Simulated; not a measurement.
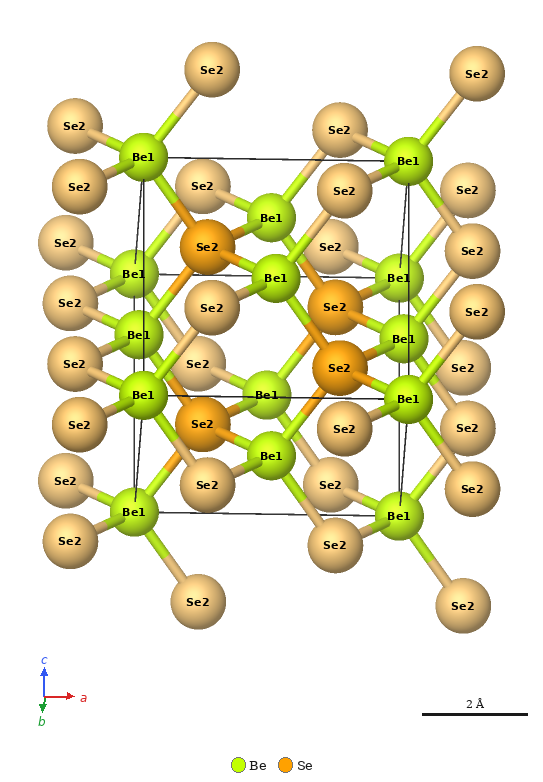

Figure 1. The structure (ball-and-stick view of the cell 4 times as large as that of the calculation, set on its symmetry axes, seen at an oblique angle; neighbours outside the cell are drawn fainter; atoms are numbered from 1 in the order of the input). Near neighbours in the crystal (not all of them lie inside the picture): Be has 4 Se at 2.20 Å; Se has 4 Be at 2.20 Å.

## BeSe: field-gradient calculation

The run: field-gradient calculation of BeSe (F-43m, 2 atoms in the cell). Method and program: DFT, PBE, plane waves, PAW, no spin polarisation.

Figures and captions count atoms from 1; the log counts them from 0 in places.

## The input
```yaml
crystal:
  lattice:
    - [0.0, 2.535, 2.535]
    - [2.535, 0.0, 2.535]
    - [2.535, 2.535, 0.0]
  atoms:
    - { symbol: Be, position: [0.0, 0.0, 0.0] }
    - { symbol: Se, position: [0.25, 0.25, 0.25] }
kpoints:
  mp_grid: { grid: [9, 9, 9] }
scf:
  occupations: { method: fermi_dirac, width: 0.02 }
  lower_state_search: "off"
  algorithm: direct_min
hamiltonian:
  xc: pbe
  pseudopotentials: { kind: paw }
output:
  forces: true
  stress: true
  populations: true
  efg: { quadrupole_moments_barn: { Be: 0.05288 }, contact_densities: true }
basis:
  ecutwfc: "25.7 Ry"
```

Hardware: 1 thread of Intel Xeon @ 2.90GHz (Ice Lake), 360 GiB of memory available, shared host.

Launched with:
```bash
dft run input.yaml --threads 1 --pin off --max-ram 2560MiB --backend cpu --events-out ev --progress --plain --runs-dir out
```

## What the program printed
```
Warning: basis.ecutwfc = 349.6663132609458 eV is below the records' recommended 420 eV, and the density's cutoff is lower with it unless basis.ecutrho_ratio is high enough to keep the records' density cutoff: compare with a run at a higher cutoff
Engine: dft, x86_64-unknown-linux-gnu
Pseudopotentials: kind: paw
Pseudopotential: Be, paw, valence charge 2, recommended cutoff 420 eV (normal), Be.paw
Pseudopotential: Se, paw, valence charge 16, recommended cutoff 420 eV (normal), Se.paw
Functional definition: PBE
  parameter kappa = 0.804
  parameter beta = 0.06672455060314922
  exchange = pbe_x(kappa = kappa, mu = beta*pi^2/3)
  correlation = pbe_c(beta = beta)
Crystal: 2 atoms, lattice volume = 32.581 Å³
Basis set: ecut = 349.6663132609458 eV, 531 PW (Γ), exchange–correlation on 48×48×48 points (8 copies of the dense FFT grid, shifted against one another)
Bands: 13, of which v1, the nominal top of the filled ones, is band 9 counted from 1 (8 counted from 0)
Symmetry: 24 space group operations
Space group: F-43m (ITA 216), of the structure as read, at distance tolerance 3.2e-5 Å
k-points: 35 of 729 (time reversal used)
Non-local potential: Be, projectors of the file, l = 0: 2, l = 1: 2, l = 2: 1
Non-local potential: Se, projectors of the file, l = 0: 2, l = 1: 2, l = 2: 3, l = 3: 1
PAW form: soft (Blöchl's): semilocal exchange-correlation on the pseudo side does not see the compensation charge
PAW one-centre angular grid: Be, 110 points (default); XC on 64 Gauss nodes
PAW one-centre angular grid: Se, 590 points (default); XC on 64 Gauss nodes
Initial density: superposition of atomic densities (neutral atoms: chi_scale 0, normalization atom), corrected by the library's trained network
Initial wavefunctions: pseudopotential atomic-orbital guess
Functional: x = pbe(κ = 0.804, μ = 0.2195149727645171), c = pbe(β = 0.06672455060314922)
SCF iter   1: F=—  HF=-5563.401375 eV  |F-HF|=—  |Δ(HF+E_count)|=         —  Δρ=5.84e-4  dr2=7.83e-5  ethr=1.77e-3  ⟨swp⟩=7.1  Hψ=2004  notcnv=0
preconditioner: auto → none  [insulator: Δε(μ)=2.617 eV  Ē_g=12.414 eV  σ=0.020 eV  W_gap=1.00  n_scr=8 (ndim 8)  ℏωp=18.4 eV  f_vac=0.008  D(μ)=0.00/eV (n_scr^D=0)  ε∞_Penn≈3.2]
SCF iter   2: F=—  HF=-5563.401582 eV  |F-HF|=—  |Δ(HF+E_count)|=   2.07e-4  Δρ=1.53e-4  dr2=8.24e-6  ethr=4.35e-7  ⟨swp⟩=4.3  Hψ=1553  notcnv=0
iter 3 solved again at ethr=8.79e-10 eV; its pass at ethr=4.58e-8 eV (dr2=1.58e-7 eV) is discarded
SCF iter   3: F=—  HF=-5563.401574 eV  |F-HF|=—  |Δ(HF+E_count)|=   8.53e-6  Δρ=2.28e-5  dr2=1.61e-7  ethr=8.79e-10  ⟨swp⟩=2.0  Hψ=2024  notcnv=0
SCF iter   4: F=-5563.401573 eV  HF=-5563.401573 eV  |F-HF|=1.62e-8  |Δ(HF+E_count)|=   9.57e-7  Δρ=7.53e-6  dr2=2.42e-8  ethr=8.79e-10  ⟨swp⟩=3.0  Hψ=906  notcnv=0
SCF 1 converged in 4 iterations: F = -5563.401573 eV  dr2 = 2.42e-8
  Residual-converged pass: ⟨swp⟩=3.1  Hψ=958  notcnv=0  max |occ|·‖R‖ = 6.4e-6 eV (tolerance 6.7e-6 eV)  dr2=2.48e-8  dr2_onsite=1.33e-9  max |Δocc| = 0.0e0
  greatest PAW one-centre occupation: 1.000 electrons in one spin orbital (limit 2), on the Se atom at site 1 (counted from 0), in its partial waves of l = 2
```

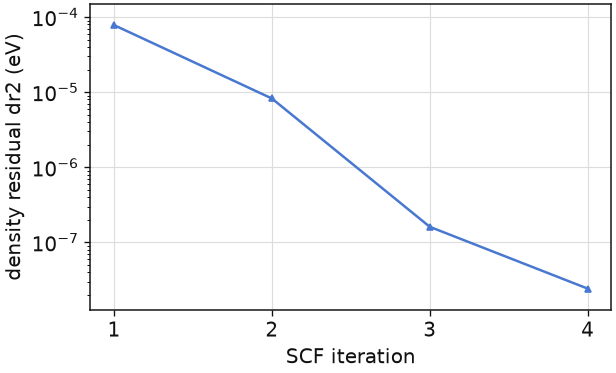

Figure 2. Convergence of the self-consistent field: density residual dr2 against the SCF iteration. The residual falls at every step.

```
SCF converged after 4 iterations
Stability not checked: this state was not tested for a lower state beside it, because a direct minimisation reached the state, and no test of it is asked (direct_minimisation; see scf.lower_state_search)
Free energy (F): -5563.401573 eV
Harris-Foulkes:  -5563.401573 eV  (|F-HF|=1.62e-8)
Internal energy: -5563.401573 eV  (E = F + TS)
E sigma→0 (E₀):  -5563.401573 eV
Fermi energy:    8.859658 eV
--- Per-component energies (eV) ---
  E_band       = -374.971411
  E_kinetic    = 140.650067
  E_local      = -2480.504972  (includes V_loc(G=0)·N_el)
  E_nonlocal   = -591.835766
  E_hartree    = 1229.053038
  E_xc         = -124.710910
  E_vxc        = -120.012360  (∫ρ·V_xc dr)
  E_paw        = -1970.339106  (= ΣΔE_a)
  E_vpaw       = 218.619054  (= ΣTr[D̂ρ^β])
  E_aug_tail   = 0.000769  (compensation charges beyond the density's cutoff)
  E_ewald      = -1765.714693
  E_smearing   = -0.000000  (= −TS)
  E_closure    = 0.000000  (closes the sum)
  Σ components = -5563.401573   (vs F -5563.401573, Δ=0.00e0)
--- Forces (eV/Å), atoms counted from 1 ---
  atom   1  Be     0.00000000    -0.00000000     0.00000000
  atom   2  Se    -0.00000000    -0.00000000    -0.00000000
  max |Σ_I F_I| component: 3.60e-16 eV/Å
--- Stress (GPa, compression-positive) ---
        5.361626       0.000000      -0.000000
        0.000000       5.361626       0.000000
       -0.000000       0.000000       5.361626
  P = ⅓ Tr σ = 5.3616 GPa (53.616 kbar)
--- PAW observables at the nuclei: V_zz in 10²¹ V/m², potentials from the cell's mean, atoms counted from 1 ---
  atom   1  Be V_zz =    -0.000000   η = 0.0000   by run symmetry: forbidden   C_q = -0.0000 MHz
            electrostatic potential = -242.390091 V   contact ρ = 238.585620 e/Å³
  atom   2  Se V_zz =    -0.000000   η = 0.0000   by run symmetry: forbidden
            electrostatic potential = -4709.765483 V   contact ρ = 262865.142566 e/Å³
--- Band table (eV; the first three rows and the last of 35) ---
  k-point 0: bands = ["-39.2021", "-39.2021", "-39.2021", "-39.1950", "-39.1950", "-6.5335", "7.5571", "7.5571", "7.5571", "12.2514", "12.5712", "12.5712", "12.5712"]
  k-point 1: bands = ["-39.2020", "-39.2020", "-39.2020", "-39.1949", "-39.1949", "-6.4037", "6.4256", "7.3735", "7.3735", "12.2909", "12.8736", "12.8736", "13.6916"]
  k-point 2: bands = ["-39.2018", "-39.2017", "-39.2017", "-39.1949", "-39.1949", "-6.0405", "4.4764", "6.9878", "6.9878", "12.2113", "13.4166", "13.4166", "15.7310"]
  k-point 34: bands = ["-39.2014", "-39.2010", "-39.2001", "-39.1952", "-39.1944", "-4.5858", "2.8365", "3.5804", "4.3677", "13.4366", "14.3670", "15.0599", "16.7949"]
--- Löwdin populations: 2 sites ---
  site symbol       q [e]
     0     Be      0.6019
     1     Se     17.0639
  spilling = 0.018571 (of n_electrons = 18.000000)
```

## File populations.tsv
```
# site	symbol	l	j	q
# orbitals = lowdin
# n_electrons = 18.000000
# spilling = 0.018571
0	Be	0_2S	-	0.601866
1	Se	0_4S	-	1.827065
1	Se	1_4P	-	5.236898
1	Se	2_3D	-	9.999894
```

## Results in brief

- outcome: converged
- space group (tolerance 0.01 Å): F-43m (216)
- electrons treated: 18
- free energy: −5563.4016 eV
- Fermi energy: 8.860 eV
- gap on the k-point mesh: 2.62 eV
- pressure: 5.36 GPa
- field gradient V_zz (10²¹ V/m²): zero at all sites
- largest force (length of the vector): under 0.001 eV/Å
- wall time: 4.4 s
- peak memory: 0.37 GiB

Settings chosen away from the usual ones: basis.ecutwfc = "25.7 Ry", scf.lower_state_search = "off", scf.algorithm = "direct_min". These settings are looser than, or depart from, a standard set-up, so the numbers are not reference values for this system. Warnings of the run: the cutoff is below the recommended one.
